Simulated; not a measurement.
**KI (Cmcm): levels without and with spin-orbit coupling**

Aim: the levels without and with spin-orbit coupling, for KI (Cmcm), run from a script.

Program: the Python package of the program. The levels of theory stand in the script. These are calculated values, not measurements.

### 1 Starting point

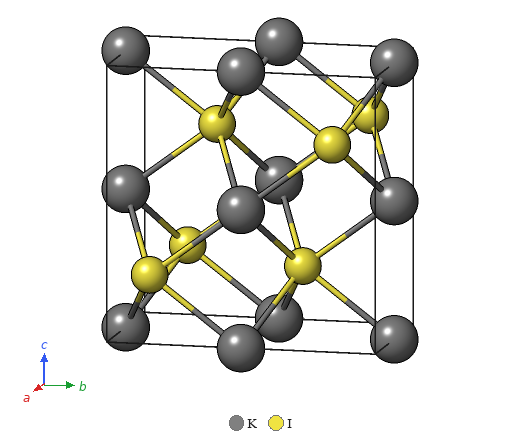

The structure that the script starts from, seen slightly off an axis (potassium grey, iodine yellow). The cell is the conventional one. Atoms on cell faces are repeated.

The script holds or builds the structure itself.

### 2 Script

soc_ki.py reads:

```python
"""Levels of KI without and with spin-orbit coupling."""

import warnings

import dft as az
from pymatgen.core import Lattice, Structure
from pymatgen.io.ase import AseAtomsAdaptor


def main() -> None:
    warnings.simplefilter("ignore", az.DeckWarning)

    pmg_structure = Structure(
        Lattice([(2.51266, -4.255227, 0.0), (2.51266, 4.255227, 0.0), (0.0, 0.0, 8.676589)]),
        ["K", "K", "I", "I"],
        [
            (0.5, 0.5, 0.5),
            (0.5, 0.5, 0.0),
            (0.84023, 0.15977, 0.25),
            (0.15977, 0.84023, 0.75),
        ],
    )
    cell = az.Crystal.from_ase(AseAtomsAdaptor.get_atoms(pmg_structure))

    setup = (
        cell.calculation()
        .functional(az.Functional.LDA)
        .basis(16 * az.Ha)
        .accuracy("low")
        .kpoints(length=13)  # sampling of the Brillouin zone
        .occupations("fixed")
        .band_table()  # levels at the mesh points
    )
    for label, variant in (("scalar-relativistic", setup), ("spin-orbit", setup.spin(soc=True))):
        r = variant.run().report
        zero = r["band_edges_ev"][0] if r.get("band_edges_ev") else r["fermi_energy_ev"]
        near = [round(e - zero, 3) for e in r["eigenvalues_ev"][0] if abs(e - zero) < 2]
        print(label)
        print("  band edges (eV):", [round(e, 3) for e in r.get("band_edges_ev") or []] or "none reported")
        print("  levels at k =", r["kpoints_frac"][0], "within 2 eV of the zero:", near)


if __name__ == "__main__":
    main()
```

### 3 The calls as engine input

The engine receives this input (first run):

```yaml
crystal:
  lattice:
    - [2.51266, -4.255227, 0.0]
    - [2.51266, 4.255227, 0.0]
    - [0.0, 0.0, 8.676589]
  atoms:
    - { symbol: K, position: [0.5, 0.5, 0.5] }
    - { symbol: K, position: [0.5, 0.5, 0.0] }
    - { symbol: I, position: [0.84023, 0.15976999999999997, 0.25] }
    - { symbol: I, position: [0.15977, 0.84023, 0.75] }
accuracy: low
basis:
  ecutwfc: 435.382179935808
kpoints:
  mp_grid:
    grid: [3, 3, 1]
hamiltonian:
  xc: lda
scf:
  occupations:
    method: fixed
output:
  eigenvalues: true
```

### 4 The run

Run with:

```console
> python soc_ki.py
```

The log of the run:

```text
scalar-relativistic
  band edges (eV): [1.719, 5.106]
  levels at k = [0.0, 0.0, 0.0] within 2 eV of the zero: [-1.386, -0.322, -0.261, -0.201, -0.064, 0.0]
spin-orbit
  band edges (eV): [2.021, 5.107]
  levels at k = [0.0, 0.0, 0.0] within 2 eV of the zero: [-1.877, -1.877, -1.119, -1.119, -0.788, -0.788, -0.287, -0.287, -0.121, -0.121, 0.0, 0.0]
```

Wall time 11 s (1 thread of Arm Neoverse V1, shared host); peak memory 0.72 GiB.

### 5 What changed from run to run

The engine's inputs for the other runs:

Run 2, against run 1:

```diff
@@ -18,0 +19,3 @@
+magnetization:
+  noncollinear: true
+  spin_orbit: true
```

### 6 The engine's runs

One row for each of the 2 runs:

```tsv
run	spin-orbit	energy (eV/atom)	gap on the mesh (eV)	iterations in all	CPU time (s)
1	not set	-4427.4851	3.39	6	1.2
2	yes	-4428.9513	3.09	8	8.8
```

Totals hang on method, basis and potentials, so only like runs compare.

### 7 Outcome

| quantity | value |
| --- | --- |
| runs compared | 2 |
| gap on the mesh | 3.09 (with spin-orbit coupling) to 3.39 eV (without spin-orbit coupling) |

In words: The gap on the mesh runs from 3.09 eV (with spin-orbit coupling) to 3.39 eV (without spin-orbit coupling). The dearest, run 2 (with spin-orbit coupling), took some 7.6 times as long as run 1 (without spin-orbit coupling). Reading the output:
- Energy and stress may still move on a finer k-point mesh.
- The structure comes from a database of computed cells and needn't be a stable or known phase.
- Gaps and levels are Kohn-Sham values on a finite set of k-points.
- With spin-orbit coupling each level holds one electron and, with inversion or at time-reversal points, comes in pairs; a window in energy can cut a split set.
